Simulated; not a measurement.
**Run report: SiH₄O, geometry relaxation**

System: SiH₄O.
Method: RKS PBE0-D4/def2-TZVP.

Figures and captions count atoms from 1; the log counts them from 0 in places.

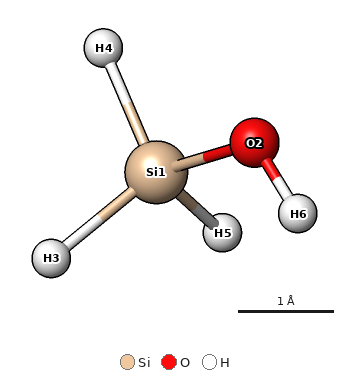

The structure as given in the input (ball-and-stick view, seen at a tilt; atoms are numbered from 1 in the order of the input). Bond lengths as drawn: H–O 0.96 Å, H–Si 1.48 to 1.49 Å and O–Si 1.64 Å.

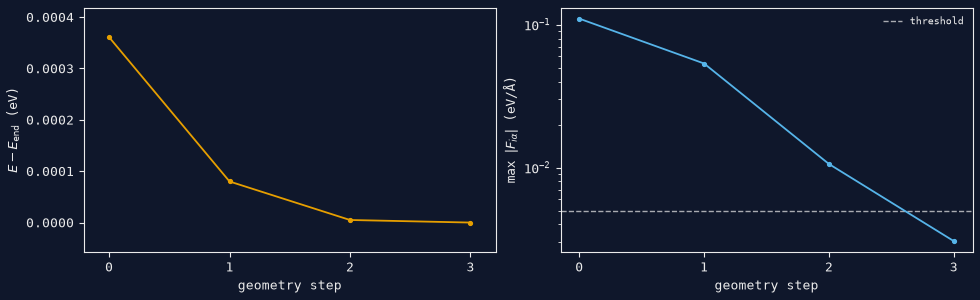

Progress of the relaxation, step by step (the first geometry is step 0 here and step 1 in the log). Over 3 geometry steps the energy falls by next to nothing (0.0 eV). The largest force component goes from 0.11 to 0.0031 eV/Å. The largest moves after the best rigid fit, 0.004 Å, are those of Si1 and H4. Largest moves by element: Si 0.004 Å, H 0.004 Å, O 0.002 Å. (Atoms are counted from 1 in the order of the input.)

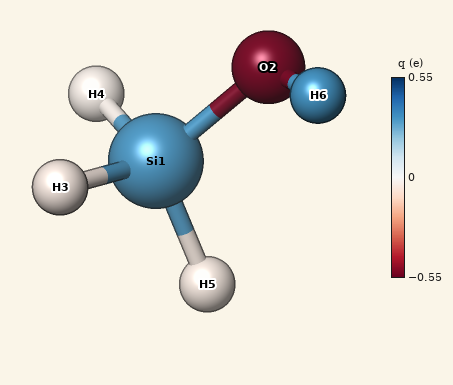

Mulliken charges, as the colour of each atom (ball-and-stick view, seen at a tilt; atoms are numbered from 1 in the order of the input; Mulliken charges depend strongly on the basis). By element: Si +0.33, O −0.53 and H −0.05 to +0.32 e.

The input and output of the run follow.

Input:
```yaml
crystal:
  periodic: [false, false, false]
  atoms:
    - {symbol: Si, position_ang: [0.278326, 0.788180, 1.161543]}
    - {symbol: O, position_ang: [0.950518, -0.476890, 0.353330]}
    - {symbol: H, position_ang: [-1.094063, 0.468959, 1.645156]}
    - {symbol: H, position_ang: [1.163422, 1.058519, 2.317794]}
    - {symbol: H, position_ang: [0.185021, 2.004333, 0.306273]}
    - {symbol: H, position_ang: [0.500895, -0.791287, -0.433406]}
basis:
  gaussian: {orbitals: def2-TZVP}
hamiltonian: {xc: pbe0, dispersion: d4}
relax: {f_tol: 0.005, max_steps: 200}
```

Command:
```bash
dft run in.yaml --threads 4 --pin off --events-out ev --progress --plain --max-ram 9574MiB
```

What the program printed:
```
Functional definition: PBE0
  name "PBE0"
  cite "Adamo & Barone, J. Chem. Phys. 110, 6158 (1999) doi:10.1063/1.478522"
  cite "Perdew, Burke & Ernzerhof, Phys. Rev. Lett. 77, 3865 (1996) doi:10.1103/PhysRevLett.77.3865"
  parent pbe
  parameter a = 0.25
  parameter kappa = 0.804
  parameter beta = 0.06672455060314922
  exchange = (1 - a)*pbe_x(kappa = kappa, mu = beta*pi^2/3) + a*exact_x
  correlation = pbe_c(beta = beta)
595 factors; their error is unknown
mean field evaluation 1: about -9982.2289 eV, gradient 5.0e1 eV
mean field evaluation 2: about -9974.6064 eV, gradient 8.1e1 eV
mean field evaluation 4: about -9986.1918 eV, gradient 1.1e0 eV
mean field evaluation 8: about -9986.2329 eV, gradient 1.8e-1 eV
mean field -9986.23291054 eV, -366.9872905504 hartree, gradient 4.1e-5 eV, S^2 0.000000; 0 other end points of the search recorded, 0 dependent functions left out
the calculation of the forces begins
reference -9986.23293589 eV, -366.9872914820 hartree; 13, 13 occupied and 79, 79 virtual orbitals, 595 factors
relax step   1: F+E_penalty+E_count = -9986.28592642 eV  Δ(F+E_penalty+E_count) = +0.000e0 eV  max|allowed force component| = 1.103e-1 eV/Å  Δτ_max = 0.0000 Å  (23 SCF iters, accepted)
these checks for a lower state are left out or cut short: starts, cluster_reference, orbital_swaps, neighbouring_geometries, increment
595 factors; their error is unknown
mean field evaluation 16: about -9986.1952 eV, gradient 2.4e-1 eV
mean field -9986.23319812 eV, -366.9873011188 hartree, gradient 2.6e-5 eV, S^2 0.000000; 0 other end points of the search recorded, 0 dependent functions left out
the calculation of the forces begins
reference -9986.23322347 eV, -366.9873020506 hartree; 13, 13 occupied and 79, 79 virtual orbitals, 595 factors
relax step   2: F+E_penalty+E_count = -9986.28620718 eV  Δ(F+E_penalty+E_count) = -2.808e-4 eV  max|allowed force component| = 5.349e-2 eV/Å  Δτ_max = 0.0029 Å  (19 SCF iters, accepted)
these checks for a lower state are left out or cut short: starts, cluster_reference, orbital_swaps, neighbouring_geometries, increment
595 factors; their error is unknown
mean field -9986.23328400 eV, -366.9873042748 hartree, gradient 9.5e-6 eV, S^2 0.000000; 0 other end points of the search recorded, 0 dependent functions left out
the calculation of the forces begins
reference -9986.23330937 eV, -366.9873052072 hartree; 13, 13 occupied and 79, 79 virtual orbitals, 595 factors
relax step   3: F+E_penalty+E_count = -9986.28628167 eV  Δ(F+E_penalty+E_count) = -7.449e-5 eV  max|allowed force component| = 1.060e-2 eV/Å  Δτ_max = 0.0018 Å  (20 SCF iters, accepted)
these checks for a lower state are left out or cut short: starts, cluster_reference, orbital_swaps, neighbouring_geometries, increment
595 factors; their error is unknown
mean field evaluation 32: about -9986.2333 eV, gradient 2.2e-5 eV
mean field -9986.23328773 eV, -366.9873044121 hartree, gradient 2.2e-5 eV, S^2 0.000000; 0 other end points of the search recorded, 0 dependent functions left out
the calculation of the forces begins
reference -9986.23331310 eV, -366.9873053445 hartree; 13, 13 occupied and 79, 79 virtual orbitals, 595 factors
relax step   4: F+E_penalty+E_count = -9986.28628667 eV  Δ(F+E_penalty+E_count) = -4.996e-6 eV  max|allowed force component| = 3.059e-3 eV/Å  Δτ_max = 0.0015 Å  (18 SCF iters, accepted)
595 factors; their error is unknown
mean field -9986.23328773 eV, -366.9873044121 hartree, gradient 2.2e-5 eV, S^2 0.000000; 1 other end points of the search recorded, 0 dependent functions left out
the calculation of the forces begins
reference -9986.23331310 eV, -366.9873053445 hartree; 13, 13 occupied and 79, 79 virtual orbitals, 595 factors
Total energy: -9986.28631204 eV, -366.9892530194 hartree
Atom 0 at     0.275642     0.791229     1.162941 Å, force    -0.001120     0.000445    -0.000566 eV/Å
Atom 1 at     0.949168    -0.476315     0.353641 Å, force    -0.001088    -0.001839    -0.003059 eV/Å
Atom 2 at    -1.095582     0.468946     1.645808 Å, force     0.001456     0.000425    -0.000656 eV/Å
Atom 3 at     1.165768     1.055448     2.316016 Å, force    -0.000195     0.000531     0.000414 eV/Å
Atom 4 at     0.184835     2.005178     0.305409 Å, force    -0.000057    -0.001400     0.000894 eV/Å
Atom 5 at     0.504289    -0.792672    -0.433123 Å, force     0.001003     0.001837     0.002973 eV/Å
Dipole moment:    -0.197054    -0.012186    -0.201942 e Å
```

Trajectory as extended XYZ (Å, eV, eV/Å), 4 frames, from step=1 to step=4:
```
6
Properties=species:S:1:pos:R:3:forces:R:3 step=1 energy=-9986.28593
Si    0.2783    0.7882    1.1615   -0.0606   0.1085   0.0692
O     0.9505   -0.4769    0.3533   -0.0102  -0.0878  -0.1103
H    -1.0941    0.4690    1.6452    0.0102  -0.0092  -0.0079
H     1.1634    1.0585    2.3178    0.0067  -0.0150  -0.0125
H     0.1850    2.0043    0.3063    0.0069  -0.0143  -0.0030
H     0.5009   -0.7913   -0.4334    0.0469   0.0177   0.0644
6
Properties=species:S:1:pos:R:3:forces:R:3 step=2 energy=-9986.28621
Si    0.2767    0.7901    1.1624   -0.0255   0.0535   0.0363
O     0.9498   -0.4759    0.3539    0.0058  -0.0460  -0.0466
H    -1.0949    0.4676    1.6449    0.0039   0.0006  -0.0022
H     1.1651    1.0565    2.3166    0.0000  -0.0034  -0.0034
H     0.1856    2.0043    0.3049   -0.0004  -0.0041   0.0016
H     0.5018   -0.7907   -0.4321    0.0162  -0.0007   0.0143
6
Properties=species:S:1:pos:R:3:forces:R:3 step=3 energy=-9986.28628
Si    0.2761    0.7911    1.1630    0.0020  -0.0055  -0.0034
O     0.9499   -0.4766    0.3533   -0.0047   0.0106   0.0076
H    -1.0952    0.4686    1.6451    0.0003  -0.0009   0.0006
H     1.1655    1.0559    2.3165    0.0005  -0.0007  -0.0010
H     0.1848    2.0048    0.3054    0.0014  -0.0001  -0.0001
H     0.5031   -0.7920   -0.4326    0.0005  -0.0034  -0.0037
6
Properties=species:S:1:pos:R:3:forces:R:3 step=4 energy=-9986.28629
Si    0.2756    0.7912    1.1629   -0.0011   0.0004  -0.0006
O     0.9492   -0.4763    0.3536   -0.0011  -0.0018  -0.0031
H    -1.0956    0.4689    1.6458    0.0015   0.0004  -0.0007
H     1.1658    1.0554    2.3160   -0.0002   0.0005   0.0004
H     0.1848    2.0052    0.3054   -0.0001  -0.0014   0.0009
H     0.5043   -0.7927   -0.4331    0.0010   0.0018   0.0030
```

Summary:

| quantity | value |
| --- | --- |
| outcome | converged |
| total energy | −9986.2863 eV |
| mean-field energy | −9986.2333 eV |
| dispersion energy | −0.0530 eV |
| SCF solution under orbital rotations | stable |
| largest force (length of the vector) at the end | 0.004 eV/Å |
| dipole moment | 1.36 D |
| hardware | 4 threads of Arm Neoverse V1, 23 GiB of memory available, shared host |
| wall time | 2.5 s (CPU time 8.6 s) |
| peak memory | 0.44 GiB |
